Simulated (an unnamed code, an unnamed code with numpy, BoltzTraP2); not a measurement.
# Band extrema and thermoelectric coefficients of BaTe, part 2 of 3

Aim: where do the bands of BaTe have their extrema, how heavy are electrons and holes, and what Seebeck coefficient follows?

unnamed code; DFT PBE, scalar-relativistic, plane waves, PAW.

So far, gap on the ground-state mesh (eV): step 2 (a first look on a coarse mesh) 1.42; step 3 (relaxing cell and atoms, k-mesh 8×8×8, smearing width 0.02 eV) 1.66. The relaxed cell has a = 7.065 Å (conventional setting).

The database entry behind the starting cell differs from later determinations by our own check (about 2.5 % short), so it need not match the best structure at ambient conditions.

## (7) Effective masses

Central differences along 13 directions give the curvature at each extremum. Two step lengths are used, which the caption names.

The input, input.yaml:

```yaml
crystal:
  lattice:
    - [0.0, 3.5322558747, 3.5322558747]
    - [3.5322558747, 0.0, 3.5322558747]
    - [3.5322558747, 3.5322558747, 0.0]
  atoms:
    - { symbol: Ba, position: [0.0, 0.0, 0.0] }
    - { symbol: Te, position: [0.5, 0.5, 0.5] }
kpoints:
  mp_grid: { grid: [8, 8, 8] }
hamiltonian:
  xc: pbe
scf:
  occupations: { method: gaussian, width: 0.01 }
  n_extra_bands: 8
output:
  eigenvalues: true
  eigenstates:
    kpoints:
      - [0.0, -0.5, -0.5]
      - [0.0, -0.495502592, -0.495502592]
      - [0.004497408, -0.5, -0.495502592]
      - [0.004497408, -0.495502592, -0.5]
      - [0.003180148, -0.496819852, -0.493639705]
      - [-0.003180148, -0.496819852, -0.5]
      - [0.003180148, -0.493639705, -0.496819852]
      - [-0.003180148, -0.5, -0.496819852]
      [... 98 more points cut here ...]
checkpoint:
  read: start.run
  write: ck
  compress: false
  write_wavefunctions: false
  write_every: 100000
```

The run is started by

```
dft run input.yaml --threads 2 --pin off --max-ram 5120MiB --backend cpu --events-out ev --progress --plain --runs-dir out
```

Numbers of over 12 decimals in the logs are rounded to 6 here.

Log:

```text
[...]
Crystal: 2 atoms, lattice volume = 88.143 Å³
Basis set: ecut = 420 eV, 1759 PW (Γ)
Bands: 21, of which v1, the nominal top of the filled ones, is band 13 counted from 1 (12 counted from 0)
Symmetry: 48 space group operations
[...]
k-points: 29 of 512
[...]
SCF iter   3: F=-12933.138065 eV  HF=-12933.138065 eV  |F-HF|=2.42e-10  |Δ(HF+E_count)|=  3.80e-10  Δρ=5.42e-7  dr2=2.15e-10  ethr=3.02e-12  ⟨swp⟩=1.0  Hψ=1709  notcnv=0
SCF 1 converged in 3 iterations: F = -12933.138065 eV  dr2 = 2.15e-10
[...]
SCF converged after 3 iterations
Free energy (F): -12933.138065 eV
[...]
Internal energy: -12933.138065 eV  (E = F + TS)
E sigma→0 (E₀):  -12933.138065 eV
Fermi energy:    6.937263 eV
[...]
--- Band table (eV; the first three rows and the last of 29) ---
  k-point 0: bands = [... 9 lower, -3.3220, 6.1097, 6.1097, 6.1097, 8.9810, 9.1308, 9.1308, 9.1308, ... 4 higher]
  k-point 1: bands = [... 9 lower, -3.2204, 5.6312, 5.9042, 5.9042, 9.1115, 9.3128, 9.3128, 9.6450, ... 4 higher]
  k-point 2: bands = [... 9 lower, -2.9845, 4.8317, 5.5131, 5.5131, 9.2597, 9.8012, 9.8012, 10.8581, ... 4 higher]
  k-point 28: bands = [... 9 lower, -2.9473, 4.9296, 5.2365, 5.2365, 9.6328, 9.6328, 10.9179, 11.1968, ... 4 higher]
```

Wall time 5.8 s (2 threads of Arm Neoverse V2, shared host); peak memory 0.36 GiB.

This step gave:

```
gap                             : 1.655 eV
least direct gap at the extrema : 2.009 eV
```

Principal masses from central differences at 0.008 and 0.03 1/Å; none where several bands meet, where no mass tensor could be fitted or where the gap at the point is too small for a parabola. Band extrema:

| band | point | k1 | k2 | k3 | valleys in the zone | degeneracy | E - E_VBM (eV) | direct gap there (eV) | m1 (m_e) | m2 (m_e) | m3 (m_e) | DOS mass of one valley (m_e) | conductivity mass (m_e) | non-parabolicity (1/eV) |
| --- | --- | --- | --- | --- | --- | --- | --- | --- | --- | --- | --- | --- | --- | --- |
| conduction | X | 0 | -0.5 | -0.5 | 3 | 1 | 1.655 | 2.009 | 0.282 | 0.282 | 1.33 | 0.473 | 0.382 | - |
| valence | Γ | 0 | 0 | 0 | 1 | 3 | 0 | 2.871 | - | - | - | - | - | - |

Cartesian directions of the cell. Directional masses, by row:

| band | point | branch from the edge | offset from the edge (eV) | m along 100 (m_e) | m along 010 (m_e) | m along 001 (m_e) | m along 110 (m_e) | m along 101 (m_e) | m along 011 (m_e) | m along 111 (m_e) |
| --- | --- | --- | --- | --- | --- | --- | --- | --- | --- | --- |
| conduction | X | 1 | 0 | 1.33 | 0.282 | 0.282 | 0.465 | 0.465 | 0.282 | 0.382 |
| valence | Γ | 1 | 0 | 1.34 | 1.34 | 1.34 | 1.34 | 1.34 | 1.34 | 0.597 |
| valence | Γ | 2 | 0 | 1.34 | 1.34 | 1.34 | 0.467 | 0.467 | 0.467 | 0.597 |
| valence | Γ | 3 | 0 | 0.163 | 0.163 | 0.163 | 0.212 | 0.212 | 0.212 | 0.235 |

The band alignment (eV, zero at the valence-band maximum):

```
              energy (eV)
conduction X         1.66
   valence Γ         0.00
   valence Γ         0.00
   valence Γ         0.00
```

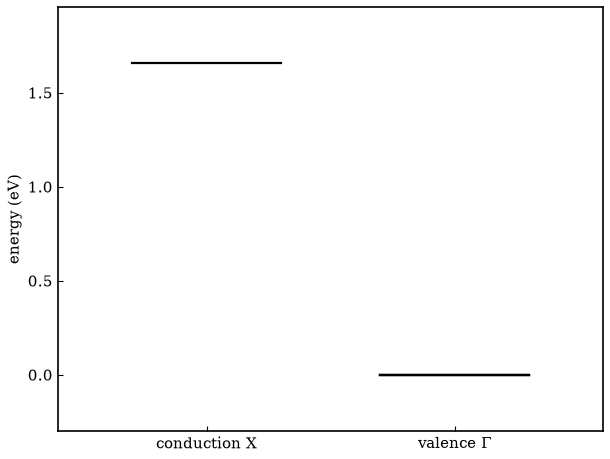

Band alignment.

The refined gap is 1.655 eV, within a few meV of the value on the ground-state mesh. The valence top is threefold here, which spin–orbit coupling would split.

## (8) Transport from the interpolated bands

Boltzmann transport with one relaxation time: doping only moves the chemical potential, and τ drops out of the Seebeck and Hall coefficients.

This step: DFT PBE, scalar-relativistic, plane waves, PAW (unnamed code with numpy post-processing).

This step gave:

* hole density-of-states mass at 300 K: 1.48 m_e, all valleys
* electron density-of-states mass at 300 K: 0.984 m_e, all valleys; rough where light
* gap used: 1.655 eV

Rigid bands, constant relaxation time; rows that the mesh does not resolve are left out; x, y and z agree. Transport, by row, the first 40 of 48 rows:

```csv
T (K),"doping (cm^-3, + holes)",mu - E_VBM (eV),S x (uV/K),sigma/tau x (1/(Ω m s)),kappa_e/tau x (W/(m K s)),S² sigma/tau x (W/(m K² s)),"R_H, B along z (cm³/C)",Lorenz number (1e-8 V²/K²),conductivity mass (m_e),minority/majority carriers,mean S with tau ~ 1/DOS (uV/K)
300,-1.00e21,1.996,-30.3,6.19e19,4.44e14,5.70e10,-0.0055,2.39,0.455,1.40e-35,-16.2
300,-3.00e20,1.81,-67.4,2.00e19,1.36e14,9.12e10,-0.0183,2.26,0.422,5.90e-32,-44.4
300,-1.00e20,1.725,-124.1,6.86e18,4.30e13,1.06e11,-0.0547,2.09,0.411,4.80e-30,-90.2
300,-3.00e19,1.671,-209,2.09e18,1.22e13,9.14e10,-0.182,1.94,0.404,1.30e-28,-167
300,-1.00e19,1.635,-297.5,7.02e17,3.97e12,6.21e10,-0.547,1.89,0.402,1.50e-27,-251.9
300,-3.00e18,1.602,-399,2.11e17,1.18e12,3.36e10,-1.82,1.87,0.401,1.90e-26,-351.8
300,-1.00e18,1.573,-493,7.04e16,3.93e11,1.71e10,-5.47,1.86,0.4,1.70e-25,-445.3
300,-1.00e17,1.513,-691.1,7.04e15,3.92e10,3.36e9,-54.7,1.86,0.4,1.70e-23,-643.2
300,1.00e17,0.1581,758.6,4.17e15,2.43e10,2.40e9,65.9,1.94,0.675,1.70e-23,692.1
300,1.00e18,0.0984,560.4,4.17e16,2.43e11,1.31e10,6.58,1.94,0.675,1.70e-25,494.1
300,3.00e18,0.0697,466.2,1.25e17,7.29e11,2.72e10,2.19,1.94,0.676,1.90e-26,400.4
300,1.00e19,0.0374,364,4.16e17,2.43e12,5.51e10,0.654,1.94,0.677,1.60e-27,299.8
300,3.00e19,0.0057,273.4,1.24e18,7.28e12,9.29e10,0.215,1.95,0.68,1.60e-28,213.3
300,1.00e20,-0.036,181,4.10e18,2.44e13,1.34e11,0.0622,1.99,0.688,9.60e-30,131.1
300,3.00e20,-0.0913,108.2,1.20e19,7.59e13,1.40e11,0.0194,2.11,0.706,3.70e-31,68.3
300,1.00e21,-0.1941,56.9,3.55e19,2.52e14,1.15e11,0.00565,2.37,0.794,2.10e-33,18.4
600,-1.00e21,1.989,-60.6,6.12e19,8.40e14,2.25e11,-0.00551,2.29,0.46,3.10e-18,-34.2
600,-3.00e20,1.796,-121.4,1.97e19,2.43e14,2.91e11,-0.0183,2.05,0.428,4.20e-16,-86
600,-1.00e20,1.696,-198.4,6.72e18,7.78e13,2.65e11,-0.0548,1.93,0.419,8.80e-15,-156.2
600,-3.00e19,1.617,-294.8,2.04e18,2.28e13,1.77e11,-0.183,1.87,0.415,1.30e-13,-248.8
600,-1.00e19,1.555,-387.3,6.80e17,7.54e12,1.02e11,-0.548,1.85,0.414,1.30e-12,-339.9
600,-3.00e18,1.491,-490.2,2.04e17,2.25e12,4.91e10,-1.83,1.84,0.414,1.50e-11,-442.4
600,-1.00e18,1.434,-584.6,6.81e16,7.51e11,2.33e10,-5.48,1.84,0.414,1.40e-10,-536.7
600,-1.00e17,1.315,-783,6.82e15,7.51e10,4.18e9,-54.8,1.84,0.413,1.40e-8,-734.9
600,1.00e17,0.3797,860.2,3.86e15,4.56e10,2.86e9,60.9,1.97,0.73,1.40e-8,791.6
600,1.00e18,0.2605,661.8,3.86e16,4.56e11,1.69e10,6.09,1.97,0.73,1.40e-10,593.3
600,3.00e18,0.2035,567.3,1.16e17,1.37e12,3.73e10,2.03,1.97,0.73,1.50e-11,498.8
600,1.00e19,0.1406,464,3.86e17,4.56e12,8.30e10,0.608,1.97,0.731,1.40e-12,395.7
600,3.00e19,0.0818,370.6,1.15e18,1.37e13,1.58e11,0.202,1.98,0.733,1.50e-13,303
600,1.00e20,0.013,271.1,3.80e18,4.60e13,2.80e11,0.0599,2.02,0.741,1.20e-14,205.1
600,3.00e20,-0.0613,187.6,1.11e19,1.40e14,3.90e11,0.0195,2.11,0.763,9.20e-16,122.9
600,1.00e21,-0.1727,117.2,3.35e19,4.66e14,4.60e11,0.00575,2.32,0.842,3.20e-17,47.2
900,-1.00e21,1.977,-89.1,6.04e19,1.19e15,4.79e11,-0.00552,2.18,0.467,2.90e-12,-54.2
900,-3.00e20,1.771,-162.8,1.93e19,3.41e14,5.12e11,-0.0183,1.97,0.438,1.30e-10,-120.7
900,-1.00e20,1.65,-246.9,6.56e18,1.10e14,4.00e11,-0.055,1.87,0.43,1.90e-9,-200.7
900,-3.00e19,1.544,-346.6,1.98e18,3.27e13,2.38e11,-0.183,1.83,0.427,2.50e-8,-298.4
900,-1.00e19,1.454,-440.1,6.62e17,1.09e13,1.28e11,-0.549,1.82,0.426,2.40e-7,-391.3
900,-3.00e18,1.36,-543.4,1.99e17,3.25e12,5.87e10,-1.83,1.82,0.425,2.70e-6,-494.3
900,-1.00e18,1.274,-637.9,6.63e16,1.09e12,2.70e10,-5.49,1.82,0.425,2.50e-5,-588.8
900,-1.00e17,1.096,-833.2,6.65e15,1.49e11,4.62e9,-54.6,2.48,0.425,0.0025,-785.9
```

Mean of the diagonal. The Seebeck coefficient by p-type doping:

```
p-type doping (cm^-3)  300 K (μV/K)  600 K (μV/K)  900 K (μV/K)
               1.0e17           759           860           918
               1.0e18           560           662           730
               3.0e18           466           567           636
               1.0e19           364           464           532
               3.0e19           273           371           439
               1.0e20           181           271           338
               3.0e20           108           188           250
               1.0e21          56.9           117           168
```

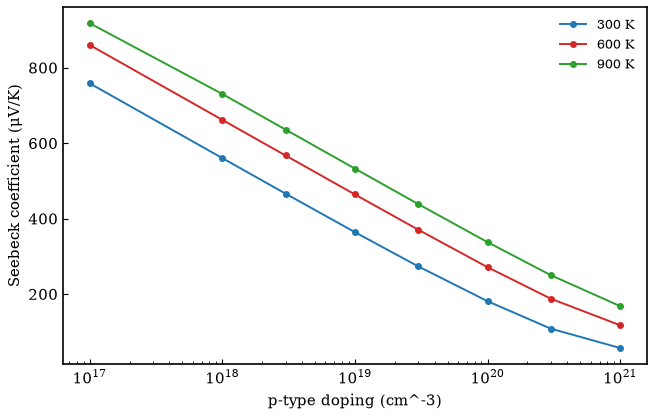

Seebeck coefficient against p-type doping.

The density of states has structure finer than the step of the table below, so its rows give means over 0.25 eV, whole bins alone (the curve runs from -1.5 to 3.14 eV). Peaks (eV: height): -0.920: 13.8.

Table of density of states by energy, zero at the valence-band maximum; means over each step:

```
energy (eV)  density of states (states/eV/cell)
      -1.25                                1.73
      -1.00                                6.11
      -0.75                                5.85
      -0.50                                3.56
      -0.25                                1.26
       0.00                               0.156
       0.25                                   0
       0.50                                   0
       0.75                                   0
       1.00                                   0
       1.25                                   0
       1.50                                   0
       1.75                               0.175
       2.00                               0.416
       2.25                               0.617
       2.50                               0.819
       2.75                                1.09
       3.00                                1.53
```

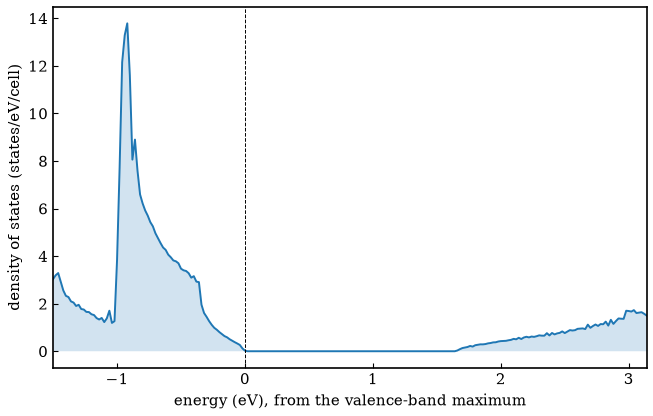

Density of states, plotted against energy.

Settings: bands on 16×16×16 points, 940 star functions (5 a point), sums on 99×99×99; no shift of the gap.

The thermal density-of-states mass of electrons, 0.98 mₑ, agrees with 0.98 mₑ from the curvature and the valley count.

## (9) The same bands in BoltzTraP2

BoltzTraP2 reads the same dense bands, as an independent check.

This step: DFT PBE, scalar-relativistic, plane waves, PAW; rigid bands, constant relaxation time (BoltzTraP2 26.3.1).

The run is started by

```
btp2 -vv -n 2 interpolate -m 8 -e -0.1 -E 0.1 boltztrap.boltztrap
btp2 -vv -n 2 integrate interpolation.bt2 300:1000:300
```

Log:

```text
[... loader messages cut ...]
INFO    │ successfully loaded a VASP calculation
INFO    │ Fermi energy: 0.254940
INFO    │ Number of independent second-order linear response tensors: 1
INFO    │ Nvalence (before BANDANA) = 26.0
INFO    │ BANDANA output
INFO    │ 10 0.147433 0.224528 True
INFO    │ 11 0.187227 0.224528 True
INFO    │ 12 0.187227 0.224528 True
INFO    │ 13 0.285352 0.375733 True
INFO    │ 14 0.335551 0.411705 True
INFO    │ 15 0.335551 0.419021 True
INFO    │ 16 0.335551 0.433664 True
INFO    │ Nvalence (after BANDANA chops off low and high lying bands) = 6.0
INFO    │ there are 145 irreducible k points in the input
INFO    │ 1160 irreducible k points have been requested
INFO    │ 48 unique rotations
INFO    │ 55680 total k points in the sphere
INFO    │ 1387 irreducible k points have been generated
INFO    │ the interpolation took 0.313 s
INFO    │ about to save the results to <dir>
INFO    │ saving the results took 0.0896 s
INFO    │ successfully loaded a BT2 calculation
INFO    │ Fermi energy: 0.254940
INFO    │ sucessfully loaded interpolation.bt2
INFO    │ rebuilding the bands took 0.652 s
INFO    │ computing the DOS took 0.465 s
INFO    │ smoothing the DOS took 0.000571 s
INFO    │ Temperatures: [300. 600. 900.]
INFO    │ Fermi level from DFT: 0.254940
INFO    │ Refined Fermi level: 0.254925
INFO    │ Intrinsic chemical potential for each T: [0.25492519 0.25492519 0.25492519]
INFO    │ Chemical potentials: [0.17381017 0.17428453 0.17475888 0.17523324 0.1757076  0.17618195
INFO    │  ...
INFO    │ computing the FD moments took 0.121 s
INFO    │ trace output file: interpolation.trace
INFO    │ conductivity/seebeck output file: interpolation.condtens
INFO    │ Hall coefficient output file: interpolation.halltens
INFO    │ JSON output file: interpolation.btj
```

Run time: 4.8 s. Hardware: 2 threads; peak memory 0.49 GiB.

(Continued in part 3 of 3.)

[Launcher and loader lines and one remark on files are left out of these logs.]

[Logs are printed without paths, hosts, clocks, repeated set-up lines and the standing remarks that a program may print on its own settings, such as how far it seeks lower states.]

[Hosts, paths, dates, database ids (printed as entryN), source tags and the programs' standing remarks are cut or masked in the printed files.]
